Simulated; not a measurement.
# CHAlO+ (doublet): one geometry, many settings

What do other methods and options give for CHAlO+ (doublet) at this geometry, and how long do they take?

Method: the settings change from run to run; program: unnamed code, Gaussian basis.

17 further runs of the same task are left out: 7 that didn't finish, 10 set aside as unsound or not needed.

## Step 1: The geometry

The geometry is a PBE0/def2-TZVP stationary point (not a proven minimum) of the parent state, kept for this charge and spin.

4 atoms, charge 1, spin multiplicity 2.

Atoms are counted from 1 here; the program's logs count them from 0.

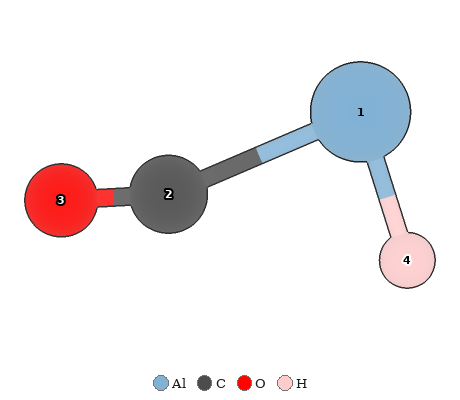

The geometry (aluminium light blue, carbon dark grey, oxygen red, hydrogen pink); atoms are numbered from 1 in the order of the file.

## Step 2: BCCD(T)/cc-pVDZ

in.yaml reads:

```yaml
crystal:
  periodic: [false, false, false]
  atoms:
    - {symbol: Al, position_ang: [0.000000, -0.113080, 1.406118]}
    - {symbol: C, position_ang: [0.000000, 0.189159, -0.775794]}
    - {symbol: O, position_ang: [0.000000, -0.047504, -1.881062]}
    - {symbol: H, position_ang: [0.000000, 1.527034, 1.462841]}
basis:
  gaussian: {orbitals: cc-pVDZ}
total_charge: 1
magnetization: {spin_polarized: true, initial_magnetization: 1}
hamiltonian: {xc: {name: B3LYP}}
correlation: {method: bccd_t, electrons: outside_noble_gas}
accuracy: high
scf: {lower_state_search: full}
```

Started as:

```console
> dft run in.yaml --threads 1 --pin off --events-out ev --progress --plain --max-ram 2393MiB
```

The program printed (excerpt; [...] marks lines left out):

```text
Functional definition: B3LYP
  name "B3LYP"
  cite "Stephens, Devlin, Chabalowski & Frisch, J. Phys. Chem. 98, 11623 (1994) doi:10.1021/j100096a001"
  cite "Becke, Phys. Rev. A 38, 3098 (1988) doi:10.1103/PhysRevA.38.3098"
  cite "Lee, Yang & Parr, Phys. Rev. B 37, 785 (1988) doi:10.1103/PhysRevB.37.785"
  cite "Vosko, Wilk & Nusair, Can. J. Phys. 58, 1200 (1980) doi:10.1139/p80-159"
[...]
1057 factors; integrals over basis functions are off by at most 3.5e-9 eV
[...]
mean field -9688.30099831 eV, -356.0384947215 hartree, gradient 2.8e-8 eV, S^2 0.755267; 2 other end points of the search recorded, 0 dependent functions left out
7 core orbitals not correlated: weight in the atoms' cores, before any rotation towards them, 1.000 or more for the frozen orbitals, at most 0.000 for the correlated occupied ones
reference -9657.93145069 eV, -354.9224344318 hartree; 7, 6 occupied and 37, 38 virtual orbitals, 1057 factors
second order -9.63136366 eV of doubles, -0.34633271 eV of singles
cycle   1  -9.30706828 eV  change    6.6e-1 eV  update   1.3e-1
[...]
cycle  25  -9.90131877 eV  change   5.1e-10 eV  update   1.0e-9
perturbative correction -0.40426518 eV, -0.0148564715 hartree
Total energy: -9668.23703465 eV, -355.3011576568 hartree
```

Run time: 8.5 s. Hardware: 1 thread of Intel Xeon 6975P-C, shared host; peak memory 0.28 GiB.

From the report: ⟨S²⟩ of the determinant 0.755 (pure doublet: 0.75); correlation -10.3056 eV; largest double amplitude 0.06.

## Step 3: CCSD on ROHF/cc-pVDZ

Edit in.yaml of step 2 so:

```diff
@@ -10,6 +10,6 @@
 total_charge: 1
-magnetization: {spin_polarized: true, initial_magnetization: 1}
-hamiltonian: {xc: {name: B3LYP}}
-correlation: {method: bccd_t, electrons: outside_noble_gas}
+magnetization: {spin_polarized: false, initial_magnetization: 1}
+hamiltonian: {pseudopotentials: {relativity: scalar}}
+correlation: {method: ccsd, electrons: outside_noble_gas}
 accuracy: high
-scf: {lower_state_search: full}
+output: {forces: true}
```

The command is unchanged.

The program printed (excerpt; [...] marks lines left out):

```text
Functional definition: HF
  name "HF"
  cite "Fock, Z. Phys. 61, 126 (1930) doi:10.1007/BF01340294"
  parent pbe
[...]
1055 factors; integrals over basis functions are off by at most 3.9e-9 eV
[...]
mean field -9670.87108182 eV, -355.3979571048 hartree, gradient 4.9e-8 eV, S^2 0.750000; 2 other end points of the search recorded, 0 dependent functions left out
determinant -9670.87108182 eV, -355.3979571048 hartree, with singles and doubles -9680.39886824 eV, -355.7480967978 hartree
determinant -9667.59658420 eV, -355.2776215371 hartree, with singles and doubles -9677.59138884 eV, -355.6449238327 hartree
7 core orbitals not correlated: weight in the atoms' cores, before any rotation towards them, 1.000 or more for the frozen orbitals, at most 0.000 for the correlated occupied ones
reference -9670.87108182 eV, -355.3979571048 hartree; 7, 6 occupied and 37, 38 virtual orbitals, 1055 factors
second order -9.08030303 eV of doubles, -0.01913936 eV of singles
cycle   1  -9.52787342 eV  change   -8.7e-5 eV  update   2.3e-3
[...]
cycle  22  -9.52881135 eV  change  -5.4e-10 eV  update  3.2e-10
[...]
Total energy: -9680.39989316 eV, -355.7481344631 hartree
Relativity: scalar
Atom 0 at     0.000000    -0.113080     1.406118 Å, force     0.000000     1.195581     0.386481 eV/Å
Atom 1 at     0.000000     0.189159    -0.775794 Å, force    -0.000000    -1.079222    -1.371486 eV/Å
Atom 2 at     0.000000    -0.047504    -1.881062 Å, force     0.000000     0.508154     0.350613 eV/Å
Atom 3 at     0.000000     1.527034     1.462841 Å, force     0.000000    -0.624513     0.634392 eV/Å
Dipole moment:    -0.000000    -0.192948     0.645328 e Å
```

It took 8.5 s on 1 thread of Intel Xeon 6975P-C, shared host; peak memory 0.29 GiB.

From the report: correlation -9.5288 eV; T1 0.028; largest double amplitude 0.06.

## Step 4: CCSD on ROHF/cc-pVDZ

Edit in.yaml of step 3 so:

```diff
@@ -11,5 +11,2 @@
 magnetization: {spin_polarized: false, initial_magnetization: 1}
-hamiltonian: {pseudopotentials: {relativity: scalar}}
 correlation: {method: ccsd, electrons: outside_noble_gas}
-accuracy: high
-output: {forces: true}
```

Launched as before.

The program printed (excerpt; [...] marks lines left out):

```text
Functional definition: HF
  name "HF"
  cite "Fock, Z. Phys. 61, 126 (1930) doi:10.1007/BF01340294"
  parent pbe
[...]
488 factors; integrals over basis functions are off by at most 9.2e-4 eV
[...]
mean field -9658.41384859 eV, -354.9401622278 hartree, gradient 2.9e-6 eV, S^2 0.750000; 2 other end points of the search recorded, 0 dependent functions left out
determinant -9658.41384859 eV, -354.9401622278 hartree, with singles and doubles -9667.93666971 eV, -355.2901194491 hartree
determinant -9655.15079000 eV, -354.8202470362 hartree, with singles and doubles -9665.14006171 eV, -355.1873460005 hartree
7 core orbitals not correlated: weight in the atoms' cores, before any rotation towards them, 1.000 or more for the frozen orbitals, at most 0.000 for the correlated occupied ones
reference -9658.41384859 eV, -354.9401622278 hartree; 7, 6 occupied and 37, 38 virtual orbitals, 488 factors
second order -9.07624918 eV of doubles, -0.01872266 eV of singles
cycle   1  -9.52290636 eV  change   -8.5e-5 eV  update   2.2e-3
[...]
cycle   7  -9.52383943 eV  change    6.2e-6 eV  update   9.5e-6
Total energy: -9667.93768803 eV, -355.2901568715 hartree
```

It took 1.6 s on 1 thread of Intel Xeon 6975P-C, shared host.

From the report: correlation -9.5238 eV; T1 0.028; largest double amplitude 0.06.

## Step 5: CASCI(5,6)/STO-3G

Edit in.yaml of step 4 so:

```diff
@@ -8,5 +8,5 @@
 basis:
-  gaussian: {orbitals: cc-pVDZ}
+  gaussian: {orbitals: STO-3G}
 total_charge: 1
 magnetization: {spin_polarized: false, initial_magnetization: 1}
-correlation: {method: ccsd, electrons: outside_noble_gas}
+correlation: {active_space: {window: {electrons: 5, orbitals: 6}, fixed_orbitals: true}}
```

Launched as before.

The program printed:

```text
Functional definition: HF
  name "HF"
  cite "Fock, Z. Phys. 61, 126 (1930) doi:10.1007/BF01340294"
  parent pbe
  exchange = exact_x
  correlation = 0
245 factors; integrals over basis functions are off by at most 1.0e-4 eV
mean field evaluation 1: about -9534.0656 eV, gradient 3.5e1 eV
mean field evaluation 2: about -9534.1093 eV, gradient 3.5e1 eV
mean field evaluation 4: about -9540.6617 eV, gradient 3.6e0 eV
mean field evaluation 8: about -9540.8635 eV, gradient 5.1e-2 eV
mean field evaluation 16: about -9540.8216 eV, gradient 1.7e0 eV
mean field -9540.85904478 eV, -350.6201028690 hartree, gradient 7.1e-7 eV, S^2 0.750000; 2 other end points of the search recorded, 0 dependent functions left out
reference -9540.85904478 eV, -350.6201028690 hartree; 14, 13 occupied and 6, 7 virtual orbitals, 245 factors
state -9541.36936903 eV, -350.6388569395 hartree
Total energy: -9541.36936903 eV, -350.6388569395 hartree
```

Wall time 0.12 s (1 thread of Intel Xeon 6975P-C, shared host).

From the report: 152 determinants; active occupations 1.99, 1.97, 1.00, 0.03, 0.01, 0.00.

## Step 6: NEVPT2(5,7)/6-31G

Edit in.yaml of step 5 so:

```diff
@@ -8,5 +8,6 @@
 basis:
-  gaussian: {orbitals: STO-3G}
+  gaussian: {orbitals: 6-31G}
 total_charge: 1
 magnetization: {spin_polarized: false, initial_magnetization: 1}
-correlation: {active_space: {window: {electrons: 5, orbitals: 6}, fixed_orbitals: true}}
+correlation: {method: sc_nevpt2, electrons: outside_noble_gas, active_space: {window: {electrons: 5, orbitals: 7}}}
+output: {forces: true}
```

Launched as before.

The program printed (excerpt; [...] marks lines left out):

```text
Functional definition: HF
  name "HF"
  cite "Fock, Z. Phys. 61, 126 (1930) doi:10.1007/BF01340294"
  parent pbe
[...]
372 factors; integrals over basis functions are off by at most 2.0e-4 eV
[...]
a density is far from that of the atoms, so the factors are made again for it
403 factors; integrals over basis functions are off by at most 6.9e-5 eV
[...]
mean field -9655.50803162 eV, -354.8333754236 hartree, gradient 4.1e-6 eV, S^2 0.750000; 2 other end points of the search recorded, 0 dependent functions left out
reference -9655.50803162 eV, -354.8333754236 hartree; 14, 13 occupied and 19, 20 virtual orbitals, 403 factors
state -9658.28414185 eV, -354.9353955929 hartree
state -9658.28414185 eV, -354.9353955929 hartree; corrected -9661.78320812 eV, -355.0639839064 hartree
state -9657.04447904 eV, -354.8898388248 hartree
state -9657.04447904 eV, -354.8898388248 hartree; corrected -9662.27740219 eV, -355.0821452037 hartree
state -9657.04447904 eV, -354.8898388248 hartree; corrected -9662.27740219 eV, -355.0821452037 hartree
the orbitals are reached from a further start. From the first start the search ends at -9658.28413942 eV, -354.9353955037 hartree
[...]
WARN: the results are in doubt because another end's mean lies 1.240 eV lower, and its corrected mean 0.494 eV higher
Total energy: -9662.27740219 eV, -355.0821452037 hartree
Atom 0 at     0.000000    -0.113080     1.406118 Å, force     0.000000     0.622273     0.663937 eV/Å
Atom 1 at     0.000000     0.189159    -0.775794 Å, force    -0.000000    -0.424126     1.318272 eV/Å
Atom 2 at     0.000000    -0.047504    -1.881062 Å, force     0.000000    -0.114369    -2.635197 eV/Å
Atom 3 at     0.000000     1.527034     1.462841 Å, force     0.000000    -0.083778     0.652988 eV/Å
Dipole moment:    -0.000000    -0.172707     0.619723 e Å
In doubt: another end's mean lies 1.240 eV lower, and its corrected mean 0.494 eV higher
```

It took 4.3 s on 1 thread of Intel Xeon 6975P-C, shared host.

From the report: 363 determinants; active occupations 1.95, 1.94, 1.00, 0.06, 0.03, 0.02, 0.00. Mind the lines of doubt at the end of the log.

## Step 7: CISD/6-31G*

Edit in.yaml of step 6 so:

```diff
@@ -8,6 +8,5 @@
 basis:
-  gaussian: {orbitals: 6-31G}
+  gaussian: {orbitals: "6-31G*"}
 total_charge: 1
 magnetization: {spin_polarized: false, initial_magnetization: 1}
-correlation: {method: sc_nevpt2, electrons: outside_noble_gas, active_space: {window: {electrons: 5, orbitals: 7}}}
-output: {forces: true}
+correlation: {active_space: {ras: {orbitals: [6, 1, 37], electrons: 13, max_holes: 2, max_particles: 2}, fixed_orbitals: true}}
```

Launched as before.

The program printed:

```text
Functional definition: HF
  name "HF"
  cite "Fock, Z. Phys. 61, 126 (1930) doi:10.1007/BF01340294"
  parent pbe
  exchange = exact_x
  correlation = 0
469 factors; integrals over basis functions are off by at most 7.1e-4 eV
mean field evaluation 1: about -9649.0306 eV, gradient 5.3e1 eV
mean field evaluation 2: about -9649.0784 eV, gradient 5.3e1 eV
mean field evaluation 4: about -9657.4422 eV, gradient 6.8e0 eV
mean field evaluation 8: about -9657.7592 eV, gradient 5.9e-1 eV
mean field evaluation 16: about -9647.5463 eV, gradient 5.3e1 eV
mean field evaluation 32: about -9657.7656 eV, gradient 2.4e-6 eV
mean field -9657.76561482 eV, -354.9163400759 hartree, gradient 2.4e-6 eV, S^2 0.750000; 1 other end points of the search recorded, 0 dependent functions left out
reference -9657.76561482 eV, -354.9163400759 hartree; 14, 13 occupied and 37, 38 virtual orbitals, 469 factors
state -9666.11167683 eV, -355.2230521977 hartree
Total energy: -9666.11167683 eV, -355.2230521977 hartree
```

Wall time 2.5 s (1 thread of Intel Xeon 6975P-C, shared host).

From the report: 68,771 determinants.

## Step 8: MP2 on ROHF/6-31G*

Edit in.yaml of step 7 so:

```diff
@@ -11,2 +11,3 @@
 magnetization: {spin_polarized: false, initial_magnetization: 1}
-correlation: {active_space: {ras: {orbitals: [6, 1, 37], electrons: 13, max_holes: 2, max_particles: 2}, fixed_orbitals: true}}
+correlation: {method: mp2, electrons: outside_noble_gas}
+output: {forces: true}
```

The command is unchanged.

The program printed (excerpt; [...] marks lines left out):

```text
Functional definition: HF
  name "HF"
  cite "Fock, Z. Phys. 61, 126 (1930) doi:10.1007/BF01340294"
  parent pbe
[...]
469 factors; integrals over basis functions are off by at most 7.1e-4 eV
[...]
mean field -9657.76561482 eV, -354.9163400759 hartree, gradient 2.4e-6 eV, S^2 0.750000; 1 other end points of the search recorded, 0 dependent functions left out
7 core orbitals not correlated: weight in the atoms' cores, before any rotation towards them, 1.000 or more for the frozen orbitals, at most 0.000 for the correlated occupied ones
reference -9657.76561482 eV, -354.9163400759 hartree; 7, 6 occupied and 37, 38 virtual orbitals, 469 factors
second order -8.77399565 eV of doubles, -0.01735566 eV of singles
[...]
Total energy: -9666.55696612 eV, -355.2394162773 hartree
Atom 0 at     0.000000    -0.113080     1.406118 Å, force    -0.000000     1.495436     0.025034 eV/Å
Atom 1 at     0.000000     0.189159    -0.775794 Å, force     0.000000    -0.768542     0.953130 eV/Å
Atom 2 at     0.000000    -0.047504    -1.881062 Å, force    -0.000000     0.106966    -1.647596 eV/Å
Atom 3 at     0.000000     1.527034     1.462841 Å, force    -0.000000    -0.833860     0.669432 eV/Å
Dipole moment:    -0.000000    -0.204698     0.602518 e Å
```

Wall time 0.69 s (1 thread of Intel Xeon 6975P-C, shared host).

## Step 9: CCSD on UHF/cc-pVDZ

Edit in.yaml of step 8 so:

```diff
@@ -8,6 +8,5 @@
 basis:
-  gaussian: {orbitals: "6-31G*"}
+  gaussian: {orbitals: cc-pVDZ}
 total_charge: 1
-magnetization: {spin_polarized: false, initial_magnetization: 1}
-correlation: {method: mp2, electrons: outside_noble_gas}
-output: {forces: true}
+magnetization: {spin_polarized: true, initial_magnetization: 1}
+correlation: {method: ccsd, electrons: outside_noble_gas}
```

The command is unchanged.

The program printed (excerpt; [...] marks lines left out):

```text
Functional definition: HF
  name "HF"
  cite "Fock, Z. Phys. 61, 126 (1930) doi:10.1007/BF01340294"
  parent pbe
[...]
488 factors; integrals over basis functions are off by at most 9.2e-4 eV
[...]
mean field -9658.46504547 eV, -354.9420436783 hartree, gradient 6.9e-6 eV, S^2 0.763979; 2 other end points of the search recorded, 0 dependent functions left out
determinant -9658.46504547 eV, -354.9420436783 hartree, with singles and doubles -9667.94053767 eV, -355.2902615938 hartree
determinant -9655.66159077 eV, -354.8390186181 hartree, with singles and doubles -9665.06763525 eV, -355.1846843772 hartree
7 core orbitals not correlated: weight in the atoms' cores, before any rotation towards them, 1.000 or more for the frozen orbitals, at most 0.000 for the correlated occupied ones
reference -9658.46504547 eV, -354.9420436783 hartree; 7, 6 occupied and 37, 38 virtual orbitals, 488 factors
second order -9.05869188 eV of doubles, -0.00000000 eV of singles
cycle   1  -9.47543632 eV  change    5.6e-5 eV  update   1.8e-3
[...]
cycle   8  -9.47610091 eV  change    1.5e-5 eV  update   6.0e-6
Total energy: -9667.94114638 eV, -355.2902839635 hartree
```

Run time: 1.8 s. Hardware: 1 thread of Intel Xeon 6975P-C, shared host.

From the report: ⟨S²⟩ of the determinant 0.764 (pure doublet: 0.75); correlation -9.4761 eV; T1 0.022; largest double amplitude 0.06.

## Step 10: CISD/def2-SVP

Edit in.yaml of step 9 so:

```diff
@@ -8,5 +8,6 @@
 basis:
-  gaussian: {orbitals: cc-pVDZ}
+  gaussian: {orbitals: def2-SVP}
 total_charge: 1
-magnetization: {spin_polarized: true, initial_magnetization: 1}
-correlation: {method: ccsd, electrons: outside_noble_gas}
+magnetization: {spin_polarized: false, initial_magnetization: 1}
+correlation: {active_space: {ras: {orbitals: [6, 1, 37], electrons: 13, max_holes: 2, max_particles: 2}, fixed_orbitals: true}}
+output: {forces: true}
```

The command is unchanged.

The program printed (excerpt; [...] marks lines left out):

```text
Functional definition: HF
  name "HF"
  cite "Fock, Z. Phys. 61, 126 (1930) doi:10.1007/BF01340294"
  parent pbe
[...]
485 factors; integrals over basis functions are off by at most 1.4e-3 eV
[...]
mean field -9653.44000257 eV, -354.7573767578 hartree, gradient 7.2e-6 eV, S^2 0.750000; 1 other end points of the search recorded, 0 dependent functions left out
reference -9653.44000257 eV, -354.7573767578 hartree; 14, 13 occupied and 37, 38 virtual orbitals, 485 factors
state -9662.06843550 eV, -355.0744658195 hartree
[...]
Total energy: -9662.06843550 eV, -355.0744658195 hartree
Atom 0 at     0.000000    -0.113080     1.406118 Å, force    -0.000000     1.680944     0.099318 eV/Å
Atom 1 at     0.000000     0.189159    -0.775794 Å, force     0.000000    -1.567470    -2.682869 eV/Å
Atom 2 at     0.000000    -0.047504    -1.881062 Å, force    -0.000000     0.901079     1.921787 eV/Å
Atom 3 at     0.000000     1.527034     1.462841 Å, force     0.000000    -1.014553     0.661764 eV/Å
Dipole moment:     0.000000    -0.234183     0.673023 e Å
```

Run time: 4.6 s. Hardware: 1 thread of Intel Xeon 6975P-C, shared host.

From the report: 67,617 determinants.

## Step 11: The runs in one table

Where basis and cores are those of an earlier UCCSDT(Q)/cc-pVDZ run (-9668.3632 eV), and the state is the same kind, the miss against it is given. † marks a result that the program doubts.

```
                                level         correlated  functions  energy (eV)  from UCCSDT(Q) (meV)    time
  BCCD(T)/cc-pVDZ (on B3LYP orbitals)  outside noble gas         51   -9668.2370                 126.2   8.5 s
CCSD on ROHF/cc-pVDZ (relativity set)  outside noble gas         51   -9680.3999                         8.5 s
                 CCSD on ROHF/cc-pVDZ  outside noble gas         51   -9667.9377                 425.5   1.6 s
                    CASCI(5,6)/STO-3G                            20   -9541.3694                        0.12 s
                  NEVPT2(5,7)/6-31G †  outside noble gas         33   -9662.2774                         4.3 s
                          CISD/6-31G*  outside noble gas         51   -9666.1117                         2.5 s
                   MP2 on ROHF/6-31G*  outside noble gas         51   -9666.5570                        0.69 s
                  CCSD on UHF/cc-pVDZ  outside noble gas         51   -9667.9411                 422.1   1.8 s
                        CISD/def2-SVP            valence         51   -9662.0684                         4.6 s
```

## Step 12: Results

| quantity | value |
| --- | --- |
| runs | 9 |
| quickest | CASCI(5,6)/STO-3G, 0.12 s |
| slowest | CCSD on ROHF/cc-pVDZ (relativity set), 8.5 s |

In words: Total energies in different bases, with other cores or another treatment of relativity can't be set against each other. CCSD on ROHF/cc-pVDZ (relativity set) took 71 times as long as CASCI(5,6)/STO-3G; the jobs differ in more than the method. Among the correlated runs with a miss given, it spans +126 to +426 meV. Cores frozen from Kohn-Sham orbitals shift the total energy.
